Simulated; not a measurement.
# Run report: Ti$_{12}$NO$_{25}$, geometry relaxation (part 1 of 6)

The run: geometry relaxation of Ti$_{12}$NO$_{25}$ (slab, 38 atoms in the cell). Method and program: DFT PBE+D3(BJ), scalar-relativistic, plane waves, PAW, spin-polarised.

The structure derives from an entry of the Crystallography Open Database. The input holds or restrains some coordinates. Forces given for the steps count only the free coordinates.

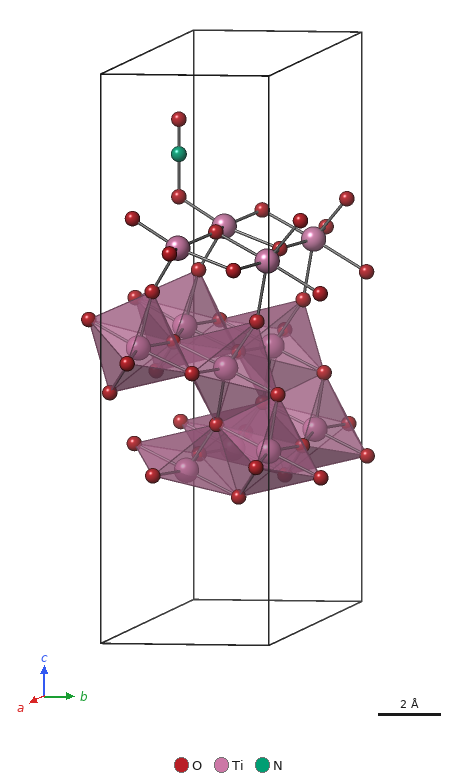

Figure 1. The input geometry (polyhedral view of the cell of the calculation, with the vacuum cut short, seen slightly off an axis; polyhedra are completed across the faces of the cell). An atom can appear more than once, as a periodic image.

Input file:
```yaml
crystal:
  lattice:
    - [7.5747342085, 0.0, 0.0]
    - [-1.8936835521, 5.1467408137, 0.0]
    - [0.0, 0.0, 29.5495230012]
  atoms:
    - { symbol: O, position: [0.1576537502, 0.630615001, 0.2876526975] }
    - { symbol: O, position: [0.6576537502, 0.630615001, 0.2876526975] }
    - { symbol: Ti, position: [0.0676893311, 0.2707573244, 0.3124540137] }
    - { symbol: Ti, position: [0.5676893311, 0.2707573244, 0.3124540137] }
    - { symbol: O, position: [0.299576083, 0.1983043321, 0.3174474588] }
    - { symbol: O, position: [0.799576083, 0.1983043321, 0.3174474588] }
    - { symbol: O, position: [0.4777249119, 0.9108996478, 0.3372553299] }
    - { symbol: O, position: [0.9777249119, 0.9108996478, 0.3372553299] }
    - { symbol: Ti, position: [0.2096116639, 0.8384466555, 0.342248775] }
    - { symbol: Ti, position: [0.7096116639, 0.8384466555, 0.342248775] }
    - { symbol: O, position: [0.1196472447, 0.4785889789, 0.3670500912] }
    - { symbol: O, position: [0.6196472447, 0.4785889789, 0.3670500912] }
    - { symbol: O, position: [0.2253430813, 0.9013723253, 0.4068317429] }
    - { symbol: O, position: [0.7253430813, 0.9013723253, 0.4068317429] }
    - { symbol: Ti, position: [0.1353786622, 0.5415146487, 0.4316330591] }
    - { symbol: Ti, position: [0.6353786622, 0.5415146487, 0.4316330591] }
    - { symbol: O, position: [0.3672654141, 0.4690616564, 0.4366265043] }
    - { symbol: O, position: [0.8672654141, 0.4690616564, 0.4366265043] }
    - { symbol: O, position: [0.545299587, 0.1811984248, 0.4559101732] }
    - { symbol: O, position: [0.045299587, 0.1811984248, 0.4559101732] }
    - { symbol: Ti, position: [0.2747826843, 0.0991309145, 0.460188242] }
    - { symbol: Ti, position: [0.7747826843, 0.0991309145, 0.460188242] }
    - { symbol: O, position: [0.1892030286, 0.7568139374, 0.4871092256] }
    - { symbol: O, position: [0.6892030286, 0.7568139374, 0.4871092256] }
    - { symbol: O, position: [0.298543189, 0.1941715385, 0.5248323225] }
    - { symbol: O, position: [0.798543189, 0.1941715385, 0.5248323225] }
    - { symbol: Ti, position: [0.2071025444, 0.8284137388, 0.5563853405] }
    - { symbol: Ti, position: [0.7071025444, 0.8284137388, 0.5563853405] }
    - { symbol: O, position: [0.438772657, 0.755093706, 0.5569447277] }
    - { symbol: O, position: [0.938772657, 0.755093706, 0.5569447277] }
    - { symbol: O, position: [0.6184374994, 0.4737530703, 0.5839764835] }
    - { symbol: O, position: [0.1184374994, 0.4737530703, 0.5839764835] }
    - { symbol: Ti, position: [0.3428306612, 0.3713248858, 0.5765474931] }
    - { symbol: Ti, position: [0.8428306612, 0.3713248858, 0.5765474931] }
    - { symbol: O, position: [0.2645213797, 0.058090299, 0.6052094615] }
    - { symbol: O, position: [0.7645213797, 0.058090299, 0.6052094615] }
    - { symbol: "N", position: [0.2645213797, 0.058090299, 0.6532643828], spin: 1.0 }
    - { symbol: O, position: [0.2645213797, 0.058090299, 0.6925205156] }
basis:
  ecutwfc: 420
kpoints:
  mp_grid: { grid: [4, 5, 1] }
hamiltonian:
  xc: pbe
  dispersion: d3bj
scf:
  occupations: { method: gaussian, width: 0.05 }
output:
  forces: true
  eigenvalues: true
  populations: true
  write_density: true
  write_potential: true
  elf: true
  volumetric_format: npy
magnetization:
  spin_polarized: true
relax:
  adjacent_minimum: "off"
  f_tol: 0.03
  max_steps: 70
  constraints:
    - { sites: [0, 1, 2, 3, 4, 5, 6, 7, 8, 9, 10, 11, 12, 13, 14, 15, 16, 17] }
efield:
  axis: 3
  dipole_correction: true
```

Launched with:
```bash
dft run input.yaml --threads 8 --pin off --max-ram 22528MiB --backend cpu --events-out ev --progress --plain --runs-dir out
```

What the program printed:
```
Engine: dft, x86_64-unknown-linux-gnu
Pseudopotentials: kind: paw
Pseudopotential: O, paw, valence charge 6, recommended cutoff 420 eV (normal), O.paw
Pseudopotential: Ti, paw, valence charge 12, recommended cutoff 420 eV (normal), Ti.paw
Pseudopotential: N, paw, valence charge 5, recommended cutoff 420 eV (normal), N.paw
Functional definition: PBE
  parameter kappa = 0.804
  parameter beta = 0.06672455060314922
  exchange = pbe_x(kappa = kappa, mu = beta*pi^2/3)
  correlation = pbe_c(beta = beta)
Crystal: 38 atoms, lattice volume = 1151.994 Å³
Basis set: ecut = 420 eV, 22499 PW (Γ), exchange–correlation on 108×80×400 points (8 copies of the dense FFT grid, shifted against one another)
Bands: 188, of which v1, the nominal top of the filled ones, is band 150 counted from 1 (149 counted from 0)
Symmetry: 1 space group operations
k-points: 11 of 20 (time reversal used)
Non-local potential: O, projectors of the file, l = 0: 2, l = 1: 2, l = 2: 1
Non-local potential: Ti, projectors of the file, l = 0: 3, l = 1: 2, l = 2: 3, l = 3: 1
Non-local potential: N, projectors of the file, l = 0: 2, l = 1: 2, l = 2: 1
PAW form: soft (Blöchl's): semilocal exchange-correlation on the pseudo side does not see the compensation charge
PAW one-centre angular grid: O, 110 points (default); XC on 64 Gauss nodes
PAW one-centre angular grid: Ti, 590 points (default); XC on 64 Gauss nodes
PAW one-centre angular grid: N, 110 points (default); XC on 64 Gauss nodes
Initial density: superposition of atomic densities (neutral atoms: chi_scale 0, normalization atom)
Starting moments: Σ|m| = 1 μB on 1 of 38 sites
Initial wavefunctions: pseudopotential atomic-orbital guess
Functional: x = pbe(κ = 0.804, μ = 0.2195149727645171), c = pbe(β = 0.06672455060314922)
SCF iter   1: F=—  HF=-44667.584754 eV  |F-HF|=—  |Δ(HF+E_count)|=         —  Δρ=6.87e-2 (↑6.87e-2 ↓6.76e-2)  dr2=2.42e2  dr2_m=3.09e-1  M=0.037 μB ∫|m|=0.502 μB  β_m=0.31  ethr=3.10e-3  p=-0.000 e·Å  D=-7.62e-7 V/Å  ΔV_dip=0.00 eV  dr2_dipole=3.81e0  V_vac-E_F(+/−)=5.80/5.80 eV  ⟨swp⟩=7.0  Hψ=18130  notcnv=0
Mixer restart at iter 1: flushing history
efield: sawtooth ramp at fractional position 0.9401 (placed from the atoms, in the widest stretch of the axis that holds none; the zero of the levels goes with the place), width 0.1000; the density the first Hamiltonian is built on has a dipole p = -0.000 e·Å; the dipole correction subtracts the counter field D = -7.62e-7 V/Å, which shifts the + side's vacuum level by +0.00 eV against the − side's; the planar-averaged density in the ramp window peaks in size at 4.5e-6 e/Å³
preconditioner: auto → LDOS  [metal: Δε(μ)=0.030 eV  Ē_g=9.381 eV  σ=0.050 eV  W_gap=0.32  n_scr=196 (ndim 8)  ℏωp=13.5 eV  f_vac=0.580  D(μ)=6.25/eV (n_scr^D=18)]
spin=Collinear: LDOS preconditioning applied to the charge; magnetization (m = ρ↑ − ρ↓) channel mixes plain (no charge-response kernel on spin).
SCF iter   2: F=—  HF=-44610.324651 eV  |F-HF|=—  |Δ(HF+E_count)|=    5.73e1  Δρ=1.72e-2 (↑1.72e-2 ↓1.63e-2)  dr2=1.12e1  dr2_m=1.08e-1  M=0.695 μB ∫|m|=0.789 μB  β_m=0.32  ethr=3.10e-3  p=0.266 e·Å  D=4.18e-2 V/Å  ΔV_dip=-1.24 eV  dr2_dipole=3.02e-1  V_vac-E_F(+/−)=4.88/6.11 eV  ⟨swp⟩=4.0  Hψ=10121  notcnv=0  defer=663
density mixer auto → msr1: a metal under ldos (density of states about μ 0.77 of a free-electron gas's, 196 screened modes)
SCF iter   3: F=—  HF=-44609.766596 eV  |F-HF|=—  |Δ(HF+E_count)|=   5.58e-1  Δρ=1.32e-2 (↑1.32e-2 ↓1.14e-2)  dr2=3.46e0  dr2_m=1.63e-1  M=0.981 μB ∫|m|=1.070 μB  β_m=0.44  ethr=3.10e-3  p=0.172 e·Å  D=2.70e-2 V/Å  ΔV_dip=-0.80 eV  dr2_dipole=4.08e-5  V_vac-E_F(+/−)=4.64/5.44 eV  ⟨swp⟩=2.0  Hψ=4930  notcnv=0  defer=674
SCF iter   4: F=—  HF=-44610.230640 eV  |F-HF|=—  |Δ(HF+E_count)|=   4.64e-1  Δρ=9.76e-3 (↑9.76e-3 ↓8.55e-3)  dr2=3.09e0  dr2_m=1.71e-1  M=1.519 μB ∫|m|=1.532 μB  β_m=0.46  ethr=1.16e-3  p=0.213 e·Å  D=3.34e-2 V/Å  ΔV_dip=-0.99 eV  dr2_dipole=1.17e-1  V_vac-E_F(+/−)=4.49/5.48 eV  ⟨swp⟩=2.0  Hψ=6654  notcnv=0  defer=675
SCF iter   5: F=—  HF=-44610.371662 eV  |F-HF|=—  |Δ(HF+E_count)|=   1.41e-1  Δρ=9.50e-3 (↑8.55e-3 ↓9.50e-3)  dr2=3.31e0  dr2_m=4.35e-1  M=2.592 μB ∫|m|=2.603 μB  β_m=0.43  ethr=1.03e-3  p=-0.001 e·Å  D=-2.02e-4 V/Å  ΔV_dip=0.01 eV  dr2_dipole=2.84e-1  V_vac-E_F(+/−)=4.36/4.36 eV  ⟨swp⟩=4.7  Hψ=7334  notcnv=0  defer=701
SCF iter   6: F=—  HF=-44610.294650 eV  |F-HF|=—  |Δ(HF+E_count)|=   7.70e-2  Δρ=9.66e-3 (↑9.66e-3 ↓7.77e-3)  dr2=2.01e0  dr2_m=4.75e-1  M=2.918 μB ∫|m|=2.927 μB  β_m=0.72  ethr=1.03e-3  p=0.088 e·Å  D=1.38e-2 V/Å  ΔV_dip=-0.41 eV  dr2_dipole=1.00e-1  V_vac-E_F(+/−)=4.29/4.70 eV  ⟨swp⟩=3.0  Hψ=4967  notcnv=0  defer=677
SCF iter   7: F=—  HF=-44610.406547 eV  |F-HF|=—  |Δ(HF+E_count)|=         —  Δρ=8.38e-3 (↑8.38e-3 ↓5.96e-3)  dr2=1.99e0  dr2_m=2.62e-1  M=3.000 μB ∫|m|=3.017 μB  β_m=0.72  ethr=6.72e-4  p=0.101 e·Å  D=1.58e-2 V/Å  ΔV_dip=-0.47 eV  dr2_dipole=2.62e-1  V_vac-E_F(+/−)=4.44/4.91 eV  ⟨swp⟩=2.4  Hψ=4401  notcnv=0  defer=678
SCF iter   8: F=—  HF=-44610.329266 eV  |F-HF|=—  |Δ(HF+E_count)|=   7.73e-2  Δρ=4.45e-3 (↑4.45e-3 ↓2.96e-3)  dr2=8.32e-1  dr2_m=4.38e-2  M=2.999 μB ∫|m|=3.029 μB  β_m=0.86  ethr=6.65e-4  p=0.054 e·Å  D=8.48e-3 V/Å  ΔV_dip=-0.25 eV  dr2_dipole=1.88e-1  V_vac-E_F(+/−)=4.66/4.91 eV  ⟨swp⟩=4.5  Hψ=6322  notcnv=0  defer=700
SCF iter   9: F=—  HF=-44610.403190 eV  |F-HF|=—  |Δ(HF+E_count)|=   7.39e-2  Δρ=4.30e-3 (↑4.30e-3 ↓4.18e-3)  dr2=9.04e-1  dr2_m=2.19e-2  M=2.981 μB ∫|m|=3.034 μB  β_m=0.62  ethr=2.78e-4  p=-0.056 e·Å  D=-8.80e-3 V/Å  ΔV_dip=0.26 eV  dr2_dipole=3.58e-3  V_vac-E_F(+/−)=5.01/4.75 eV  ⟨swp⟩=4.8  Hψ=6914  notcnv=0  defer=699
SCF iter  10: F=—  HF=-44610.272172 eV  |F-HF|=—  |Δ(HF+E_count)|=   1.31e-1  Δρ=2.08e-3 (↑2.08e-3 ↓1.63e-3)  dr2=1.24e-1  dr2_m=1.56e-2  M=2.965 μB ∫|m|=3.017 μB  β_m=0.59  ethr=2.78e-4  p=-0.035 e·Å  D=-5.44e-3 V/Å  ΔV_dip=0.16 eV  dr2_dipole=1.74e-2  V_vac-E_F(+/−)=4.96/4.80 eV  ⟨swp⟩=3.3  Hψ=6867  notcnv=0  defer=675
SCF iter  11: F=—  HF=-44610.274225 eV  |F-HF|=—  |Δ(HF+E_count)|=         —  Δρ=1.21e-3 (↑1.21e-3 ↓1.07e-3)  dr2=6.21e-2  dr2_m=2.16e-3  M=2.944 μB ∫|m|=2.997 μB  β_m=0.59  ethr=4.14e-5  p=-0.037 e·Å  D=-5.81e-3 V/Å  ΔV_dip=0.17 eV  dr2_dipole=2.97e-3  V_vac-E_F(+/−)=4.93/4.76 eV  ⟨swp⟩=2.2  Hψ=6536  notcnv=0  defer=674
SCF iter  12: F=—  HF=-44610.280039 eV  |F-HF|=—  |Δ(HF+E_count)|=   5.81e-3  Δρ=1.40e-3 (↑1.40e-3 ↓1.24e-3)  dr2=8.16e-2  dr2_m=1.99e-3  M=2.944 μB ∫|m|=3.003 μB  β_m=0.42  ethr=2.08e-5  p=-0.045 e·Å  D=-7.03e-3 V/Å  ΔV_dip=0.21 eV  dr2_dipole=2.97e-4  V_vac-E_F(+/−)=4.94/4.73 eV  ⟨swp⟩=2.0  Hψ=6511  notcnv=0  defer=674
SCF iter  13: F=—  HF=-44610.269035 eV  |F-HF|=—  |Δ(HF+E_count)|=   1.10e-2  Δρ=5.05e-4 (↑5.05e-4 ↓3.20e-4)  dr2=7.12e-3  dr2_m=5.47e-4  M=2.945 μB ∫|m|=3.006 μB  β_m=0.50  ethr=2.08e-5  p=-0.047 e·Å  D=-7.34e-3 V/Å  ΔV_dip=0.22 eV  dr2_dipole=6.12e-4  V_vac-E_F(+/−)=4.96/4.74 eV  ⟨swp⟩=2.0  Hψ=6334  notcnv=0  defer=674
SCF iter  14: F=—  HF=-44610.268935 eV  |F-HF|=—  |Δ(HF+E_count)|=   9.98e-5  Δρ=1.98e-4 (↑1.98e-4 ↓1.63e-4)  dr2=1.27e-3  dr2_m=8.25e-5  M=2.940 μB ∫|m|=3.003 μB  β_m=0.43  ethr=2.38e-6  p=-0.049 e·Å  D=-7.72e-3 V/Å  ΔV_dip=0.23 eV  dr2_dipole=3.65e-5  V_vac-E_F(+/−)=4.97/4.74 eV  ⟨swp⟩=2.0  Hψ=6275  notcnv=0  defer=674
SCF iter  15: F=—  HF=-44610.268965 eV  |F-HF|=—  |Δ(HF+E_count)|=   2.98e-5  Δρ=6.12e-5 (↑6.07e-5 ↓6.12e-5)  dr2=7.37e-5  dr2_m=2.23e-5  M=2.940 μB ∫|m|=3.005 μB  β_m=0.45  ethr=4.26e-7  p=-0.050 e·Å  D=-7.90e-3 V/Å  ΔV_dip=0.23 eV  dr2_dipole=2.39e-7  V_vac-E_F(+/−)=4.97/4.74 eV  ⟨swp⟩=2.0  Hψ=6192  notcnv=0  defer=674
SCF iter  16: F=—  HF=-44610.268992 eV  |F-HF|=—  |Δ(HF+E_count)|=   2.70e-5  Δρ=3.72e-5 (↑3.72e-5 ↓3.42e-5)  dr2=3.35e-5  dr2_m=7.23e-6  M=2.941 μB ∫|m|=3.007 μB  β_m=0.43  ethr=2.47e-8  p=-0.050 e·Å  D=-7.85e-3 V/Å  ΔV_dip=0.23 eV  dr2_dipole=4.13e-6  V_vac-E_F(+/−)=4.97/4.74 eV  ⟨swp⟩=2.0  Hψ=6383  notcnv=0  defer=674
SCF iter  17: F=—  HF=-44610.268995 eV  |F-HF|=—  |Δ(HF+E_count)|=   3.46e-6  Δρ=2.25e-5 (↑2.01e-5 ↓2.25e-5)  dr2=1.40e-5  dr2_m=2.00e-6  M=2.941 μB ∫|m|=3.008 μB  β_m=0.41  ethr=7.53e-9  p=-0.049 e·Å  D=-7.77e-3 V/Å  ΔV_dip=0.23 eV  dr2_dipole=6.96e-8  V_vac-E_F(+/−)=4.97/4.74 eV  ⟨swp⟩=19.0  Hψ=41545  notcnv=0
SCF iter  18: F=-44610.268995 eV  HF=-44610.268999 eV  |F-HF|=3.88e-6  |Δ(HF+E_count)|=   3.78e-6  Δρ=1.70e-5 (↑1.25e-5 ↓1.70e-5)  dr2=8.76e-6  dr2_m=7.59e-7  M=2.942 μB ∫|m|=3.010 μB  ethr=4.68e-9  p=-0.049 e·Å  D=-7.77e-3 V/Å  ΔV_dip=0.23 eV  dr2_dipole=4.62e-9  V_vac-E_F(+/−)=4.97/4.74 eV  ⟨swp⟩=11.8  Hψ=35881  notcnv=0
SCF 1 converged in 18 iterations: F = -44610.268995 eV  dr2 = 8.76e-6
  greatest PAW one-centre occupation: 0.999 electrons in one spin orbital (limit 2), on the Ti atom at site 21 (counted from 0), in its partial waves of l = 0
relax step   1: F+E_penalty+E_count = -44610.26899504 eV  Δ(F+E_penalty+E_count) = +0.000e0 eV  max|allowed force component| = 5.849e0 eV/Å  Δτ_max = 0.0000 Å  (18 SCF iters, dr2 threshold 2.25e-5 eV, accepted)
Initial density: handed on by an earlier stage of this run
Starting moments: Σ|m| = 1 μB on 1 of 38 sites; this step starts from the density that it was given
Initial wavefunctions: those handed on with the density
iter 1 solved again at ethr=4.64e-4 eV; its pass at ethr=3.10e-3 eV (dr2=1.39e0 eV) is discarded
```
